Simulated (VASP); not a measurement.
# Excitons in the absorption of SiO₂

Stishovite (SiO₂) in the tetragonal space group P4₂/mnm, with a = 4.177 Å and c = 2.665 Å. VASP solved the Bethe–Salpeter equation on G₀W₀ levels that start from PBE, with 4 filled and 4 empty bands. The dashed curve leaves the interaction of electron and hole out. All lines were widened by a Gaussian of 0.74 eV.

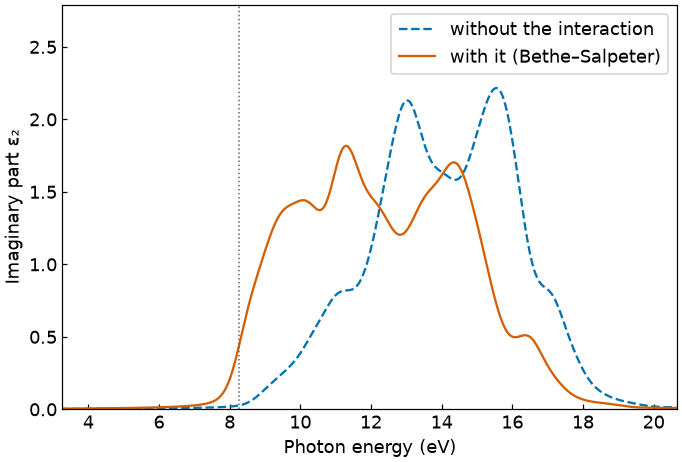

The dotted line marks the smallest vertical gap on the mesh, 8.27 eV. The interaction adds strength to the first part of the spectrum.

On a mesh of 6 × 6 × 8 k-points a binding energy isn't settled, but the trend is clear. Only the bands nearest the gap take part, so both curves lack strength, most of all at high energy.

Unless a measurement is named, the values are calculated.

Wall times in the study that this comes from, which may hold more runs than are used here (VASP, PBE, SiO2, 6 atoms, k-mesh 6×6×8, cutoff 440 eV), all on 8 MPI ranks of Intel Xeon Platinum 8559C (Emerald Rapids), shared host:

| run | bands | screening cutoff | runs | wall time |
| --- | --- | --- | --- | --- |
| SCF and bands | – | – | 1 | 13 s |
| empty bands | – | – | 1 | 19 s |
| ALGO = BSE | 112 | 100 eV | 2 | 12 to 50 s each |

Each time is that of one step. Some steps read the files of earlier runs, which need not all be listed here.
